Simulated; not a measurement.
**The self-interstitial Mg_i (6-fold void) in MgS (F-43m) at charge +2**

One charge state (+2) of a self-interstitial in MgS (F-43m), run in a cell of 54 host atoms with 1 Mg put in.

Program: an electronic-structure code. Level of theory: plane-wave PAW DFT, r2SCAN; relaxation and single points of a defect supercell at fixed charge in a uniform background. Results are calculated unless marked as measured.

## (1) The structure

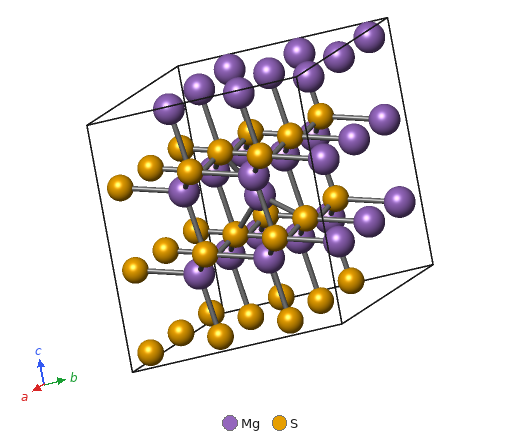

The cell as given, slightly off an axis (magnesium purple, sulfur orange). Bonds to atoms that aren't drawn are left out.

The cell holds 55 atoms: 28 Mg and 27 S. Cell: a = 12.014 Å, b = 12.014 Å, c = 12.014 Å, α = 60.0°, β = 60.0°, γ = 60.0°. It derives from MgS (space group F-43m). Nearest the centre at fractional (0.708, 0.208, 0.208): Mg55 at 0.00 Å, S38 at 2.35 Å, Mg39 at 2.35 Å, Mg43 at 2.35 Å, S44 at 2.35 Å, S40 at 2.35 Å, Mg45 at 2.35 Å, S26 at 3.68 Å. The cell carries charge +2.

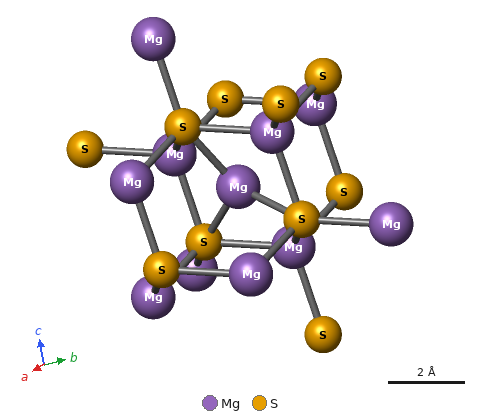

The atoms within 5 Å of the centre.

Structure file:

```xyz
55
Lattice="0.0000 8.4952 8.4952 8.4952 0.0000 8.4952 8.4952 8.4952 0.0000" Properties=species:S:1:pos:R:3 pbc="T T T"
Mg    0.0000    0.0000    0.0000
S     1.4159    1.4159    1.4159
Mg    2.8317    2.8317    0.0000
S     4.2476    4.2476    1.4159
Mg    5.6634    5.6634    0.0000
S     7.0793    7.0793    1.4159
Mg    2.8317    0.0000    2.8317
S     4.2476    1.4159    4.2476
Mg    5.6634    2.8317    2.8317
S     7.0793    4.2476    4.2476
Mg    8.4952    5.6634    2.8317
S     9.9110    7.0793    4.2476
Mg    5.6634    0.0000    5.6634
S     7.0793    1.4159    7.0793
Mg    8.4952    2.8317    5.6634
S     9.9110    4.2476    7.0793
Mg   11.3269    5.6634    5.6634
S    12.7427    7.0793    7.0793
Mg    0.0000    2.8317    2.8317
S     1.4159    4.2476    4.2476
Mg    2.8317    5.6634    2.8317
S     4.2476    7.0793    4.2476
Mg    5.6634    8.4952    2.8317
S     7.0793    9.9110    4.2476
Mg    2.8317    2.8317    5.6634
S     4.2476    4.2476    7.0793
Mg    5.6634    5.6634    5.6634
S     7.0793    7.0793    7.0793
Mg    8.4952    8.4952    5.6634
S     9.9110    9.9110    7.0793
Mg    5.6634    2.8317    8.4952
S     7.0793    4.2476    9.9110
Mg    8.4952    5.6634    8.4952
S     9.9110    7.0793    9.9110
Mg   11.3269    8.4952    8.4952
S    12.7427    9.9110    9.9110
Mg    0.0000    5.6634    5.6634
S     1.4159    7.0793    7.0793
Mg    2.8317    8.4952    5.6634
S     4.2476    9.9110    7.0793
Mg    5.6634   11.3269    5.6634
S     7.0793   12.7427    7.0793
Mg    2.8317    5.6634    8.4952
S     4.2476    7.0793    9.9110
Mg    5.6634    8.4952    8.4952
S     7.0793    9.9110    9.9110
Mg    8.4952   11.3269    8.4952
S     9.9110   12.7427    9.9110
Mg    5.6634    5.6634   11.3269
S     7.0793    7.0793   12.7427
Mg    8.4952    8.4952   11.3269
S     9.9110    9.9110   12.7427
Mg   11.3269   11.3269   11.3269
S    12.7427   12.7427   12.7427
Mg    3.5396    7.7872    7.7872
```

Known beforehand: the electronic dielectric constant, 4.14, and the static one, 6.73, computed on the host (DFPT, PBEsol, on the r2SCAN cell), and a cell off the functional's own equilibrium shifts the ionic part.

The cell's shortest repeat is 12.0 Å.

## (2) Geometry, r2SCAN

Random displacements of about 0.05 Å break the site symmetry at the start, so that the relaxation can reach a distorted minimum if there is one. Forces are taken at one point at (¼, ¼, ¼). The cell holds 2 electrons fewer than the neutral one, with a uniform background that keeps it neutral on the whole.

qp2.relax/input.yaml

```yaml
crystal:
  lattice:
    - [0.0, 2.83172021, 2.83172021]
    - [2.83172021, 0.0, 2.83172021]
    - [2.83172021, 2.83172021, 0.0]
  atoms:
    - { symbol: Mg, position: [0.0, 0.0, 0.0] }
    - { symbol: S, position: [0.25, 0.25, 0.25] }
  supercell: [3, 3, 3]
  defects:
    - { interstitial: { symbol: Mg, position: [0.708333, 0.208333, 0.208333] } }
total_charge: 2
basis:
  ecutwfc: 500
  xc_grid: 2
hamiltonian:
  xc: r2scan
  pseudopotentials: { kind: paw, paw: { folder: soft_1 } }
kpoints:
  mp_grid: { grid: [1, 1, 1], shift: [0.25, 0.25, 0.25] }
scf:
  occupations: { method: fixed }
  max_iter: 100
output:
  forces: true
  charged_corrections: { epsilon: 4.14, static_epsilon: 6.73 }
relax:
  f_tol: 0.02
  max_steps: 80
  random_displacement: { amplitude: 0.05, seed: 7565 }
checkpoint:
  write: "../qp2.relax.run"
  compress: false
  write_wavefunctions: true
  write_every: 100000
```

Command:

```
$ dft run input.yaml --threads 4 --pin off --max-ram 15073MiB --backend cpu --events-out ev --progress --plain --runs-dir out
```

Numbers of over 12 decimals in the logs are rounded to 6 here.

What it wrote:

```text
[... repeated set-up lines and file paths are left out, and long positions are rounded to six places ...]
Engine: dft, aarch64-unknown-linux-gnu
Pseudopotentials: kind: paw
Pseudopotential: Mg, paw, valence charge 10, recommended cutoff 500 eV (meta_gga), soft_1/Mg.paw
Pseudopotential: S, paw, valence charge 6, recommended cutoff 500 eV (meta_gga), soft_1/S.paw
Functional definition: r2SCAN
  parameter k0 = 0.174
  parameter k1 = 0.065
  parameter a1 = 4.9479
  exchange = r2scan_x(k0 = k0, k1 = k1, a1 = a1)
  correlation = r2scan_c
Crystal: 55 atoms, lattice volume = 1226.153 Å³
Basis set: ecut = 500 eV, 30923 PW (Γ), exchange–correlation on 180×180×180 points (8 copies of the dense FFT grid, shifted against one another)
Bands: 275, of which v1, the nominal top of the filled ones, is band 220 counted from 1 (219 counted from 0)
Symmetry: 1 space group operations
k-points: 1
Non-local potential: Mg, projectors of the file, l = 0: 3, l = 1: 2, l = 2: 1
Non-local potential: S, projectors of the file, l = 0: 2, l = 1: 2, l = 2: 1
PAW form: soft (Blöchl's): semilocal exchange-correlation on the pseudo side does not see the compensation charge
PAW frozen core: Mg, regenerated for the run's functional (the file was generated under x = pbe(κ = 0.804, μ = 0.219515), c = pbe(β = 0.066725))
PAW frozen core: S, regenerated for the run's functional (the file was generated under x = pbe(κ = 0.804, μ = 0.219515), c = pbe(β = 0.066725))
PAW one-centre angular grid: Mg, 302 points (default); XC on 224 Gauss nodes
PAW one-centre angular grid: S, 302 points (default); XC on 160 Gauss nodes
Initial density: superposition of atomic densities (chi_scale 0.1, normalization cell, long waves kept (reshape's long-wave potential 0.17 eV rms))
Initial wavefunctions: pseudopotential atomic-orbital guess
Functional: x = r2scan, c = r2scan; τ floored in thin density (d = 2e-4 eV/Å³)
SCF iter   1: F=—  HF=-78488.806770 eV  |F-HF|=—  |Δ(HF+E_count)|=         —  Δρ=4.74e-2  dr2=2.36e1  dr2_τ=4.11e-1  ethr=3.10e-3  ⟨swp⟩=5.0  Hψ=908  notcnv=0  defer=52
preconditioner: auto → Resta (q_TF=auto, 2.300 Å⁻¹)  ε∞=3.1  [insulator: Δε(μ)=2.613 eV  Ē_g=10.680 eV  n_scr=258 (ndim 8)  ℏωp=15.6 eV  f_vac=0.000  ε∞_Penn≈3.1]
SCF iter   2: F=—  HF=-78487.673826 eV  |F-HF|=—  |Δ(HF+E_count)|=    1.13e0  Δρ=2.34e-2  dr2=6.68e0  dr2_τ=1.21e-1  ethr=3.10e-3  ⟨swp⟩=3.0  Hψ=495  notcnv=0  defer=51
SCF iter   3: F=—  HF=-78489.581514 eV  |F-HF|=—  |Δ(HF+E_count)|=    1.91e0  Δρ=4.56e-3  dr2=3.38e-1  dr2_τ=5.99e-3  ethr=1.52e-3  ⟨swp⟩=4.0  Hψ=426  notcnv=0  defer=53
SCF iter   4: F=—  HF=-78489.714094 eV  |F-HF|=—  |Δ(HF+E_count)|=   1.33e-1  Δρ=9.42e-4  dr2=1.07e-2  dr2_τ=3.04e-4  ethr=7.67e-5  ⟨swp⟩=3.0  Hψ=378  notcnv=0  defer=53
SCF iter   5: F=—  HF=-78489.721395 eV  |F-HF|=—  |Δ(HF+E_count)|=   7.30e-3  Δρ=2.07e-4  dr2=5.75e-4  dr2_τ=5.77e-5  ethr=2.43e-6  ⟨swp⟩=3.0  Hψ=451  notcnv=0  defer=53
SCF iter   6: F=—  HF=-78489.722116 eV  |F-HF|=—  |Δ(HF+E_count)|=   7.21e-4  Δρ=4.70e-5  dr2=2.64e-5  dr2_τ=1.40e-6  ethr=1.31e-7  ⟨swp⟩=2.0  Hψ=449  notcnv=0  defer=53
SCF iter   7: F=-78489.722134 eV  HF=-78489.722133 eV  |F-HF|=7.59e-7  |Δ(HF+E_count)|=   1.72e-5  Δρ=9.71e-6  dr2=1.50e-6  dr2_τ=7.36e-8  ethr=2.27e-9  ⟨swp⟩=5.0  Hψ=857  notcnv=0
SCF 1 converged in 7 iterations: F = -78489.722134 eV  dr2 = 1.50e-6
  greatest PAW one-centre occupation: 1.000 electrons in one spin orbital (limit 2), on the Mg atom at site 54 (counted from 0), in its partial waves of l = 0
relax step   1: F+E_penalty+E_count = -78489.72213415 eV  Δ(F+E_penalty+E_count) = +0.000e0 eV  max|allowed force component| = 4.540e0 eV/Å  Δτ_max = 0.0000 Å  (7 SCF iters, dr2 threshold 1.00e-5 eV, accepted)
[... the SCF cycles and remarks between the steps are left out from here to the last step ...]
relax step   2: F+E_penalty+E_count = -78492.37646127 eV  Δ(F+E_penalty+E_count) = -2.654e0 eV  max|allowed force component| = 2.185e0 eV/Å  Δτ_max = 0.1949 Å  (6 SCF iters, dr2 threshold 1.00e-4 eV, accepted)
relax step   3: F+E_penalty+E_count = -78493.19707942 eV  Δ(F+E_penalty+E_count) = -8.206e-1 eV  max|allowed force component| = 4.972e-1 eV/Å  Δτ_max = 0.2000 Å  (6 SCF iters, dr2 threshold 1.00e-4 eV, accepted)
relax step   4: F+E_penalty+E_count = -78493.26482926 eV  Δ(F+E_penalty+E_count) = -6.775e-2 eV  max|allowed force component| = 7.395e-2 eV/Å  Δτ_max = 0.0828 Å  (5 SCF iters, dr2 threshold 1.54e-5 eV, accepted)
relax step   5: F+E_penalty+E_count = -78493.27699090 eV  Δ(F+E_penalty+E_count) = -1.216e-2 eV  max|allowed force component| = 1.507e-1 eV/Å  Δτ_max = 0.0657 Å  (6 SCF iters, accepted)
relax step   6: F+E_penalty+E_count = -78493.34126015 eV  Δ(F+E_penalty+E_count) = -6.427e-2 eV  max|allowed force component| = 3.341e-1 eV/Å  Δτ_max = 0.1464 Å  (5 SCF iters, dr2 threshold 1.42e-6 eV, accepted)
relax step   7: F+E_penalty+E_count = -78493.50665113 eV  Δ(F+E_penalty+E_count) = -1.654e-1 eV  max|allowed force component| = 5.606e-1 eV/Å  Δτ_max = 0.1951 Å  (5 SCF iters, dr2 threshold 1.00e-4 eV, accepted)
relax step   8: F+E_penalty+E_count = -78493.75481025 eV  Δ(F+E_penalty+E_count) = -2.482e-1 eV  max|allowed force component| = 7.030e-1 eV/Å  Δτ_max = 0.1950 Å  (5 SCF iters, dr2 threshold 1.00e-4 eV, accepted)
relax step   9: F+E_penalty+E_count = -78494.04488263 eV  Δ(F+E_penalty+E_count) = -2.901e-1 eV  max|allowed force component| = 6.742e-1 eV/Å  Δτ_max = 0.1950 Å  (5 SCF iters, dr2 threshold 1.00e-4 eV, accepted)
relax step  10: F+E_penalty+E_count = -78494.30601703 eV  Δ(F+E_penalty+E_count) = -2.611e-1 eV  max|allowed force component| = 3.777e-1 eV/Å  Δτ_max = 0.1950 Å  (5 SCF iters, dr2 threshold 1.00e-4 eV, accepted)
relax step  11: F+E_penalty+E_count = -78494.49239794 eV  Δ(F+E_penalty+E_count) = -1.864e-1 eV  max|allowed force component| = 1.278e-1 eV/Å  Δτ_max = 0.2000 Å  (6 SCF iters, dr2 threshold 4.48e-5 eV, accepted)
relax step  12: F+E_penalty+E_count = -78494.52262080 eV  Δ(F+E_penalty+E_count) = -3.022e-2 eV  max|allowed force component| = 8.753e-3 eV/Å  Δτ_max = 0.0977 Å  (6 SCF iters, dr2 threshold 1.87e-6 eV, accepted)
iter 1 solved again at ethr=3.94e-11 eV; its pass at ethr=3.10e-3 eV (dr2=1.74e-7 eV) is discarded
SCF iter   1: F=—  HF=-78494.522621 eV  |F-HF|=—  |Δ(HF+E_count)|=         —  Δρ=4.01e-6  dr2=1.73e-7  dr2_τ=1.00e-8  ethr=3.94e-11  ⟨swp⟩=1.0  Hψ=671  notcnv=0  defer=51
SCF iter   2: F=-78494.522621 eV  HF=-78494.522621 eV  |F-HF|=3.72e-8  |Δ(HF+E_count)|=   4.07e-8  Δρ=2.23e-6  dr2=5.30e-8  dr2_τ=7.00e-10  ethr=2.27e-11  ⟨swp⟩=3.0  Hψ=908  notcnv=0
SCF 13 converged in 2 iterations: F = -78494.522621 eV  dr2 = 5.30e-8
relax step  13: F+E_penalty+E_count = -78494.52262084 eV  Δ(F+E_penalty+E_count) = -3.645e-8 eV  max|allowed force component| = 8.752e-3 eV/Å  Δτ_max = 0.0000 Å  (2 SCF iters, accepted)
NSCF: frozen V_eff on 1 k-points
the band table was solved once a step of the walk had ended and its energy, with any forces and stress, was formed, with the checks that follow a solve (1320 applications of the Hamiltonian). They found nothing against the state; [...]
iter 1 solved again at ethr=1.21e-11 eV; its pass at ethr=3.10e-3 eV (dr2=5.31e-8 eV) is discarded
SCF iter   1: F=—  HF=-78494.522621 eV  |F-HF|=—  |Δ(HF+E_count)|=         —  Δρ=2.23e-6  dr2=5.30e-8  dr2_τ=7.00e-10  ethr=1.21e-11  ⟨swp⟩=1.0  Hψ=766  notcnv=0
SCF iter   2: F=-78494.522621 eV  HF=-78494.522621 eV  |F-HF|=1.75e-8  |Δ(HF+E_count)|=   2.55e-8  Δρ=1.34e-6  dr2=2.18e-8  dr2_τ=2.20e-10  ethr=1.20e-11  ⟨swp⟩=3.0  Hψ=690  notcnv=0
SCF 14 converged in 2 iterations: F = -78494.522621 eV  dr2 = 2.18e-8
NSCF: frozen V_eff on 1 k-points
the band table was solved once a step of the walk had ended and its energy, with any forces and stress, was formed, with the checks that follow a solve (906 applications of the Hamiltonian). They found nothing against the state; [...]
SCF converged after 2 iterations
Free energy (F): -78494.522621 eV
Harris-Foulkes:  -78494.522621 eV  (|F-HF|=1.75e-8)
Internal energy: -78494.522621 eV  (E = F + TS)
E sigma→0 (E₀):  -78494.522621 eV
Fermi energy:    3.019325 eV
--- Per-component energies (eV) ---
  E_band       = -10787.445186
  E_kinetic    = 4833.348643
  E_local      = -55353.778672  (includes V_loc(G=0)·N_el)
  E_nonlocal   = 6383.851607
  E_hartree    = 19267.328898
  E_xc         = -2985.261896
  E_vxc        = -3435.662251  (∫ρ·V_xc dr)
  E_paw        = -25197.875726  (= ΣΔE_a)
  E_vpaw       = -1929.257622  (= ΣTr[D̂ρ^β])
  E_aug_tail   = -0.000567  (compensation charges beyond the density's cutoff)
  E_vtau       = 179.396300  (kinetic-family band-sum trace: ∫τ·v_τ [+ j·A + Jᵃ·Aᵃ] dr)
  E_ewald      = -25438.437381
  E_core_change = -3.697527  (= ΣΔE_core)
  E_smearing   = -0.000000  (= −TS)
  E_closure    = -0.000000  (closes the sum)
  E_deformation_potential = 21.285866  (in the stress; not in F)
  Σ components = -78494.522621   (vs F -78494.522621, Δ=0.00e0)
--- Forces (eV/Å), atoms counted from 1 ---
  atom   1  Mg     0.00053046    -0.00205073    -0.00028144
  atom   2  S     -0.00473539     0.00813883     0.00684033
  [... 19 atoms left out ...]
  atom  22  S      0.00023488     0.00035928     0.00233267
  [... 3 atoms left out ...]
  atom  26  S     -0.00052853     0.00084660     0.00013952
  [... 11 atoms left out ...]
  atom  38  S     -0.00686875     0.00171366     0.00072289
  atom  39  Mg     0.00349638    -0.00394506     0.00601189
  atom  40  S      0.00210168     0.00511556    -0.00110074
  [... 2 atoms left out ...]
  atom  43  Mg     0.00303925     0.00524536    -0.00258014
  atom  44  S      0.00459161    -0.00281417     0.00602065
  atom  45  Mg    -0.00701707    -0.00546926    -0.00476681
  [... 9 atoms left out ...]
  atom  55  Mg    -0.00347956     0.00545828     0.00704984
  max |Σ_I F_I| component: 3.39e-2 eV/Å
--- Charged-cell corrections in eV (Makov–Payne, q = +2.000 e, ε = 6.730) ---
  F (periodic)     = -78494.522621  (uncorrected; the corrections below are reported, never added to it)
  E_corr1          = +1.154759  (monopole, q²α_M/2εL)
  F Makov-Payne    = -78493.367862  (F + E_corr1; no measured alignment; for a localised charge, not one spread in a band: unchecked)
  no potential alignment in this run, which stands beside a crystal: run the host's input off dft write-host-input, and read the two finished runs by dft place-levels (neither reads a slab, a wire or a sheet, whose cell leaves a vacuum)
--- Band table (eV) ---
  k-point 0: bands = ["-74.3012", "-73.8107", "-73.8106", "-73.8106", [... 267 left out ...] "11.1703", "11.1724", "11.2888", "11.3131"]
--- Relaxed structure (13 steps of the walk, 13 accepted, 0 SCFs on fresh bases) ---
  F+E_penalty+E_count = -78494.52262084 eV   max|allowed force component| = 8.752e-3 eV/Å
  atoms:
    - { symbol: Mg, position: [0.008960, -0.012539, -0.010885] }
    - { symbol: S, position: [0.072328, 0.086046, 0.087583] }
    [... 19 atoms left out ...]
    - { symbol: S, position: [0.409563, 0.084753, 0.419705] }
    [... 3 atoms left out ...]
    - { symbol: S, position: [0.409511, 0.418179, 0.086453] }
    [... 11 atoms left out ...]
    - { symbol: S, position: [0.748752, 0.085827, 0.087467] }
    - { symbol: Mg, position: [0.651073, -0.013179, 0.347725] }
    - { symbol: S, position: [0.749203, 0.085867, 0.411220] }
    [... 2 atoms left out ...]
    - { symbol: Mg, position: [0.651015, 0.346072, -0.011494] }
    - { symbol: S, position: [0.749176, 0.409582, 0.087524] }
    - { symbol: Mg, position: [0.651584, 0.346291, 0.347969] }
    [... 9 atoms left out ...]
    - { symbol: Mg, position: [0.829542, 0.166941, 0.168564] }
```

Wall time 5.2 min (4 threads of Arm Neoverse V1, shared host); peak memory 2.9 GiB.

Step by step:

```
step  energy less that of the first step (eV)  largest force component (eV/Å)
   1                                   0.0000                          4.5397
   2                                  -2.6543                          2.1846
   3                                  -3.4749                          0.4972
   4                                  -3.5427                          0.0740
   5                                  -3.5549                          0.1507
   6                                  -3.6191                          0.3341
   7                                  -3.7845                          0.5606
   8                                  -4.0327                          0.7030
   9                                  -4.3227                          0.6742
  10                                  -4.5839                          0.3777
  11                                  -4.7703                          0.1278
  12                                  -4.8005                          0.0088
  13                                  -4.8005                          0.0088
```

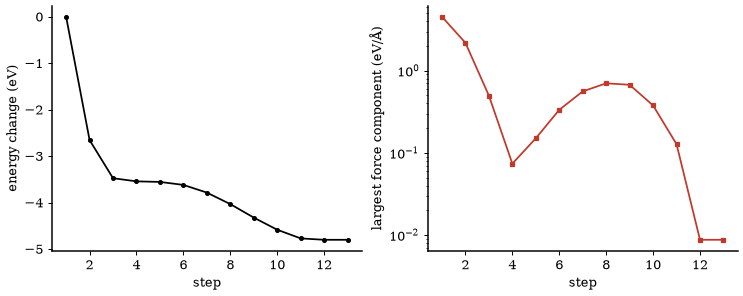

Energy and largest force along the relaxation.

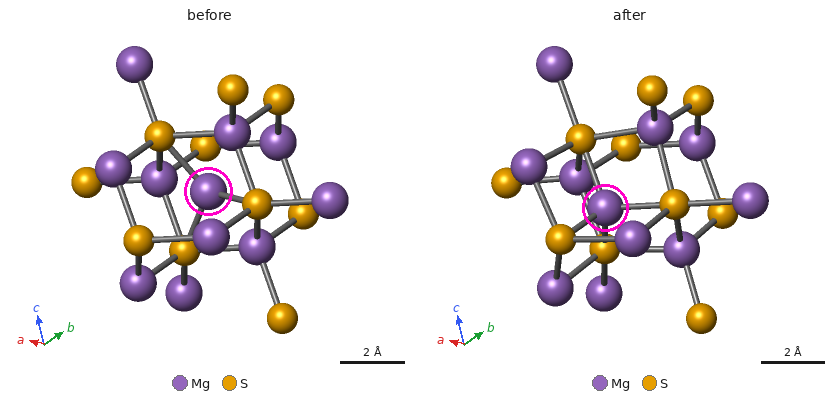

Before and after: the atoms that start within 5 Å of the centre. Mg55, which moves most, is ringed if it is among them.

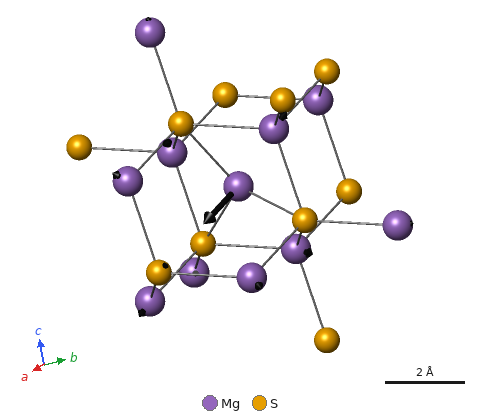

Displacements in the relaxation from the typed sites near the centre, exaggerated, the mean shift taken out; the longest in the cell stands for 1.20 Å.

The atoms that moved most (Å, from the sites as typed, ahead of the random displacement, the mean shift of all atoms taken out):

```
atom      dx      dy      dz  length
Mg55  -0.691   0.690   0.690   1.195
Mg43   0.009  -0.233  -0.013   0.233
Mg45   0.233  -0.006  -0.006   0.233
Mg39   0.009  -0.012  -0.233   0.233
 Mg7   0.016  -0.014   0.201   0.203
 Mg3   0.015   0.201  -0.014   0.202
 Mg1  -0.200  -0.018  -0.019   0.202
  S2   0.058  -0.060  -0.059   0.102
```

The largest force component ends at 0.0088 eV/Å, within the tolerance of 0.02 eV/Å. The energy fell by 4.80 eV, counted from the randomly displaced start.

Neighbours of Mg55 at the end:

```
atom  distance (Å)
 S44         2.380
 S40         2.380
  S2         2.382
 S38         2.384
Mg43         3.046
Mg39         3.046
Mg45         3.048
 Mg1         3.049
 Mg3         3.051
 Mg7         3.051
```

(Continued in part 2 of 2.)

[Logs are printed without paths, hosts, clocks, repeated set-up lines and the standing remarks that a program may print on its own settings, such as how far it seeks lower states.]

[Hosts, paths, dates, database ids (printed as entryN), source tags and the programs' standing remarks are cut or masked in the printed files.]

[A defect's name tells the site on which it was built; relaxed atoms can leave that site.]

[For some hosts the program warned that the k-mesh of the response run may be too coarse for force constants and the static dielectric constant; such warnings are not shown here.]
